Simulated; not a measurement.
Molecular dynamics, with input and output: C₂H₅ClOSn (part 1 of 2)

System: C₂H₅ClOSn.
Method: UKS r2SCAN-d3bjatm/def2-SVP.

The geometry comes from this level: PBE0-D4/def2-TZVP. Figures and captions count atoms from 1; the log counts them from 0 in places.

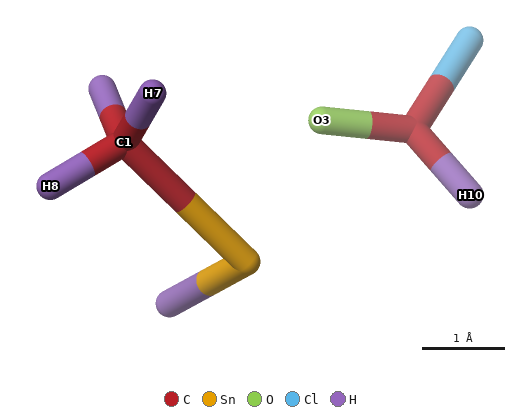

Fig. 1: The starting structure (stick view, seen at a tilt; atoms are numbered from 1 in the order of the input). Sticks mark near contacts. Bond lengths as drawn: C–Cl 1.72 Å, C–H 1.09 to 1.10 Å, C–O 1.19 Å, C–Sn 2.19 Å and H–Sn 1.78 Å.

**Results in brief**

- outcome: finished
- mean temperature over the second half: 247 K
- trajectory: 50 steps, 25 fs
- ensemble: nve
- temperature in the input: 500 K
- time step: 0.5 fs
- potential energy (last step): −22547.3891 eV
- mean-field energy (last step): −22547.3252 eV
- dispersion energy (last step): −0.0639 eV
- SCF solution under orbital rotations (last step): stable
- largest force (length of the vector) (last step): 2.010 eV/Å
- dipole moment (last step): 3.10 D
- hardware: 4 threads of Arm Neoverse V1, 23 GiB of memory available, shared host
- wall time: 3.4 min (CPU time 13 min)
- peak memory: 0.26 GiB

**Remarks**

So short a trajectory is not equilibrated.

**Input file**
```yaml
crystal:
  periodic: [false, false, false]
  atoms:
    - {symbol: C, position_ang: [-1.346890, -1.097797, 1.116275]}
    - {symbol: Sn, position_ang: [0.603653, -0.130949, 1.343346]}
    - {symbol: O, position_ang: [0.429668, 0.654192, -1.059503]}
    - {symbol: C, position_ang: [1.091024, 1.573660, -1.426515]}
    - {symbol: Cl, position_ang: [1.081541, 2.139821, -3.054848]}
    - {symbol: H, position_ang: [-1.481852, -1.443132, 0.089606]}
    - {symbol: H, position_ang: [-2.164031, -0.429229, 1.388966]}
    - {symbol: H, position_ang: [-1.379192, -1.974341, 1.770594]}
    - {symbol: H, position_ang: [1.482720, -1.497229, 0.621203]}
    - {symbol: H, position_ang: [1.766460, 2.154005, -0.786224]}
basis:
  gaussian: {orbitals: def2-SVP}
magnetization: {spin_polarized: true, initial_magnetization: 0}
hamiltonian: {xc: {name: r2SCAN}, dispersion: d3bjatm}
md: {timestep: 0.5 fs, n_steps: 50, ensemble: nve, temperature: 500, initial_velocities: maxwell_boltzmann, seed: 987}
```

Launch command:
```bash
dft run in.yaml --threads 4 --pin off --events-out ev --progress --plain --max-ram 10444MiB
```

**Output**
```
Functional definition: r2SCAN
  name "r2SCAN"
  cite "Furness, Kaplan, Ning, Perdew & Sun, J. Phys. Chem. Lett. 11, 8208 (2020) doi:10.1021/acs.jpclett.0c02405"
  cite "Furness, Kaplan, Ning, Perdew & Sun, J. Phys. Chem. Lett. 11, 9248 (2020) doi:10.1021/acs.jpclett.0c03077"
  parent r2scan
  parameter k0 = 0.174
  parameter k1 = 0.065
  parameter a1 = 4.9479
  exchange = r2scan_x(k0 = k0, k1 = k1, a1 = a1)
  correlation = r2scan_c
1235 factors; their error is unknown
mean field evaluation 1: about -22537.4615 eV, gradient 4.6e1 eV
mean field evaluation 2: about -22502.2646 eV, gradient 9.4e1 eV
mean field evaluation 4: about -22547.2283 eV, gradient 8.8e0 eV
mean field evaluation 8: about -22547.5895 eV, gradient 1.9e-1 eV
mean field evaluation 16: about -22547.5495 eV, gradient 6.5e-5 eV
mean field -22547.54952772 eV, -828.6071618656 hartree, gradient 1.4e-5 eV, S^2 0.000000; 2 other end points of the search recorded, 0 dependent functions left out
the calculation of the forces begins
reference -22547.54954015 eV, -828.6071623225 hartree; 32, 32 occupied and 79, 79 virtual orbitals, 1235 factors
md step     0: t =     0.00 fs  T =   500.0 K  F+E_penalty+E_count = -22547.61287486 eV  E_kin = 0.517040 eV  conserved = -22547.09583487 eV  (53 SCF iters)
these checks for a lower state are left out or cut short: starts, cluster_reference, orbital_swaps, neighbouring_geometries, increment
1235 factors; their error is unknown
mean field evaluation 32: about -22547.5368 eV, gradient 1.2e-5 eV
mean field -22547.53680344 eV, -828.6066942569 hartree, gradient 1.2e-5 eV, S^2 0.000000; 0 other end points of the search recorded, 0 dependent functions left out
the calculation of the forces begins
reference -22547.53681586 eV, -828.6066947136 hartree; 32, 32 occupied and 79, 79 virtual orbitals, 1235 factors
md step     1: t =     0.50 fs  T =   487.9 K  F+E_penalty+E_count = -22547.60014885 eV  E_kin = 0.504489 eV  conserved = -22547.09565998 eV  (37 SCF iters)
[... from here on the SCF iterations and repeated set-up lines of each step are left out, up to the last step ...]
md step     2: t =     1.00 fs  T =   466.6 K  F+E_penalty+E_count = -22547.57785175 eV  E_kin = 0.482494 eV  conserved = -22547.09535730 eV  (38 SCF iters)
md step     3: t =     1.50 fs  T =   440.7 K  F+E_penalty+E_count = -22547.55073588 eV  E_kin = 0.455700 eV  conserved = -22547.09503594 eV  (38 SCF iters)
md step     4: t =     2.00 fs  T =   414.8 K  F+E_penalty+E_count = -22547.52378893 eV  E_kin = 0.428960 eV  conserved = -22547.09482847 eV  (38 SCF iters)
md step     5: t =     2.50 fs  T =   392.1 K  F+E_penalty+E_count = -22547.50024423 eV  E_kin = 0.405433 eV  conserved = -22547.09481093 eV  (38 SCF iters)
md step     6: t =     3.00 fs  T =   372.8 K  F+E_penalty+E_count = -22547.48044747 eV  E_kin = 0.385495 eV  conserved = -22547.09495216 eV  (38 SCF iters)
md step     7: t =     3.50 fs  T =   355.1 K  F+E_penalty+E_count = -22547.46230788 eV  E_kin = 0.367170 eV  conserved = -22547.09513752 eV  (37 SCF iters)
md step     8: t =     4.00 fs  T =   336.3 K  F+E_penalty+E_count = -22547.44298995 eV  E_kin = 0.347742 eV  conserved = -22547.09524789 eV  (37 SCF iters)
md step     9: t =     4.50 fs  T =   314.8 K  F+E_penalty+E_count = -22547.42072498 eV  E_kin = 0.325502 eV  conserved = -22547.09522273 eV  (38 SCF iters)
md step    10: t =     5.00 fs  T =   290.8 K  F+E_penalty+E_count = -22547.39578365 eV  E_kin = 0.300710 eV  conserved = -22547.09507326 eV  (37 SCF iters)
md step    11: t =     5.50 fs  T =   266.4 K  F+E_penalty+E_count = -22547.37037050 eV  E_kin = 0.275515 eV  conserved = -22547.09485555 eV  (38 SCF iters)
md step    12: t =     6.00 fs  T =   244.8 K  F+E_penalty+E_count = -22547.34780048 eV  E_kin = 0.253164 eV  conserved = -22547.09463657 eV  (38 SCF iters)
md step    13: t =     6.50 fs  T =   229.2 K  F+E_penalty+E_count = -22547.33146837 eV  E_kin = 0.236998 eV  conserved = -22547.09447079 eV  (38 SCF iters)
md step    14: t =     7.00 fs  T =   222.0 K  F+E_penalty+E_count = -22547.32397396 eV  E_kin = 0.229581 eV  conserved = -22547.09439331 eV  (38 SCF iters)
md step    15: t =     7.50 fs  T =   224.5 K  F+E_penalty+E_count = -22547.32653918 eV  E_kin = 0.232118 eV  conserved = -22547.09442094 eV  (39 SCF iters)
md step    16: t =     8.00 fs  T =   236.1 K  F+E_penalty+E_count = -22547.33871879 eV  E_kin = 0.244164 eV  conserved = -22547.09455508 eV  (39 SCF iters)
md step    17: t =     8.50 fs  T =   254.9 K  F+E_penalty+E_count = -22547.35837457 eV  E_kin = 0.263593 eV  conserved = -22547.09478180 eV  (39 SCF iters)
md step    18: t =     9.00 fs  T =   277.4 K  F+E_penalty+E_count = -22547.38191557 eV  E_kin = 0.286847 eV  conserved = -22547.09506858 eV  (38 SCF iters)
md step    19: t =     9.50 fs  T =   299.3 K  F+E_penalty+E_count = -22547.40484383 eV  E_kin = 0.309483 eV  conserved = -22547.09536127 eV  (38 SCF iters)
md step    20: t =    10.00 fs  T =   316.3 K  F+E_penalty+E_count = -22547.42263257 eV  E_kin = 0.327044 eV  conserved = -22547.09558888 eV  (38 SCF iters)
md step    21: t =    10.50 fs  T =   325.1 K  F+E_penalty+E_count = -22547.43185333 eV  E_kin = 0.336175 eV  conserved = -22547.09567860 eV  (37 SCF iters)
md step    22: t =    11.00 fs  T =   324.6 K  F+E_penalty+E_count = -22547.43127747 eV  E_kin = 0.335689 eV  conserved = -22547.09558887 eV  (38 SCF iters)
md step    23: t =    11.50 fs  T =   316.3 K  F+E_penalty+E_count = -22547.42245744 eV  E_kin = 0.327113 eV  conserved = -22547.09534434 eV  (37 SCF iters)
md step    24: t =    12.00 fs  T =   303.9 K  F+E_penalty+E_count = -22547.40928161 eV  E_kin = 0.314234 eV  conserved = -22547.09504735 eV  (38 SCF iters)
md step    25: t =    12.50 fs  T =   291.6 K  F+E_penalty+E_count = -22547.39637582 eV  E_kin = 0.301537 eV  conserved = -22547.09483872 eV  (38 SCF iters)
md step    26: t =    13.00 fs  T =   282.5 K  F+E_penalty+E_count = -22547.38696972 eV  E_kin = 0.292152 eV  conserved = -22547.09481775 eV  (38 SCF iters)
md step    27: t =    13.50 fs  T =   277.0 K  F+E_penalty+E_count = -22547.38141366 eV  E_kin = 0.286437 eV  conserved = -22547.09497681 eV  (65 SCF iters)
md step    28: t =    14.00 fs  T =   272.8 K  F+E_penalty+E_count = -22547.37727899 eV  E_kin = 0.282068 eV  conserved = -22547.09521089 eV  (38 SCF iters)
md step    29: t =    14.50 fs  T =   266.5 K  F+E_penalty+E_count = -22547.37092097 eV  E_kin = 0.275532 eV  conserved = -22547.09538894 eV  (38 SCF iters)
md step    30: t =    15.00 fs  T =   255.3 K  F+E_penalty+E_count = -22547.35946443 eV  E_kin = 0.264037 eV  conserved = -22547.09542753 eV  (38 SCF iters)
md step    31: t =    15.50 fs  T =   238.7 K  F+E_penalty+E_count = -22547.34212204 eV  E_kin = 0.246805 eV  conserved = -22547.09531730 eV  (38 SCF iters)
md step    32: t =    16.00 fs  T =   217.9 K  F+E_penalty+E_count = -22547.32041602 eV  E_kin = 0.225313 eV  conserved = -22547.09510290 eV  (38 SCF iters)
md step    33: t =    16.50 fs  T =   196.0 K  F+E_penalty+E_count = -22547.29754602 eV  E_kin = 0.202696 eV  conserved = -22547.09484953 eV  (39 SCF iters)
md step    34: t =    17.00 fs  T =   176.8 K  F+E_penalty+E_count = -22547.27739849 eV  E_kin = 0.182782 eV  conserved = -22547.09461679 eV  (39 SCF iters)
md step    35: t =    17.50 fs  T =   163.6 K  F+E_penalty+E_count = -22547.26360064 eV  E_kin = 0.169153 eV  conserved = -22547.09444796 eV  (38 SCF iters)
md step    36: t =    18.00 fs  T =   159.0 K  F+E_penalty+E_count = -22547.25880762 eV  E_kin = 0.164438 eV  conserved = -22547.09436960 eV  (38 SCF iters)
md step    37: t =    18.50 fs  T =   164.3 K  F+E_penalty+E_count = -22547.26425331 eV  E_kin = 0.169859 eV  conserved = -22547.09439390 eV  (38 SCF iters)
md step    38: t =    19.00 fs  T =   178.9 K  F+E_penalty+E_count = -22547.27953848 eV  E_kin = 0.185018 eV  conserved = -22547.09452067 eV  (39 SCF iters)
md step    39: t =    19.50 fs  T =   201.0 K  F+E_penalty+E_count = -22547.30263723 eV  E_kin = 0.207901 eV  conserved = -22547.09473614 eV  (37 SCF iters)
md step    40: t =    20.00 fs  T =   227.4 K  F+E_penalty+E_count = -22547.33013902 eV  E_kin = 0.235130 eV  conserved = -22547.09500951 eV  (37 SCF iters)
md step    41: t =    20.50 fs  T =   253.8 K  F+E_penalty+E_count = -22547.35776695 eV  E_kin = 0.262475 eV  conserved = -22547.09529171 eV  (38 SCF iters)
md step    42: t =    21.00 fs  T =   276.3 K  F+E_penalty+E_count = -22547.38118780 eV  E_kin = 0.285671 eV  conserved = -22547.09551709 eV  (38 SCF iters)
md step    43: t =    21.50 fs  T =   291.5 K  F+E_penalty+E_count = -22547.39704938 eV  E_kin = 0.301431 eV  conserved = -22547.09561835 eV  (38 SCF iters)
md step    44: t =    22.00 fs  T =   298.3 K  F+E_penalty+E_count = -22547.40400412 eV  E_kin = 0.308450 eV  conserved = -22547.09555372 eV  (37 SCF iters)
md step    45: t =    22.50 fs  T =   297.8 K  F+E_penalty+E_count = -22547.40328535 eV  E_kin = 0.307942 eV  conserved = -22547.09534295 eV  (37 SCF iters)
md step    46: t =    23.00 fs  T =   293.3 K  F+E_penalty+E_count = -22547.39832694 eV  E_kin = 0.303244 eV  conserved = -22547.09508273 eV  (38 SCF iters)
md step    47: t =    23.50 fs  T =   288.5 K  F+E_penalty+E_count = -22547.39323730 eV  E_kin = 0.298324 eV  conserved = -22547.09491318 eV  (39 SCF iters)
md step    48: t =    24.00 fs  T =   286.0 K  F+E_penalty+E_count = -22547.39067264 eV  E_kin = 0.295737 eV  conserved = -22547.09493604 eV  (38 SCF iters)
md step    49: t =    24.50 fs  T =   285.5 K  F+E_penalty+E_count = -22547.39032289 eV  E_kin = 0.295181 eV  conserved = -22547.09514232 eV  (38 SCF iters)
these checks for a lower state are left out or cut short: starts, cluster_reference, orbital_swaps, neighbouring_geometries, increment
1235 factors; their error is unknown
mean field -22547.32518037 eV, -828.5989172527 hartree, gradient 1.5e-5 eV, S^2 0.000000; 0 other end points of the search recorded, 0 dependent functions left out
the calculation of the forces begins
reference -22547.32519298 eV, -828.5989177161 hartree; 32, 32 occupied and 79, 79 virtual orbitals, 1235 factors
1235 factors; their error is unknown
mean field evaluation 416: about -22547.3656 eV, gradient 7.1e-2 eV
mean field -22547.32518037 eV, -828.5989172527 hartree, gradient 1.5e-5 eV, S^2 0.000000; 2 other end points of the search recorded, 0 dependent functions left out
the calculation of the forces begins
reference -22547.32519298 eV, -828.5989177161 hartree; 32, 32 occupied and 79, 79 virtual orbitals, 1235 factors
md step    50: t =    25.00 fs  T =   284.0 K  F+E_penalty+E_count = -22547.38905115 eV  E_kin = 0.293636 eV  conserved = -22547.09541488 eV  (48 SCF iters)
```
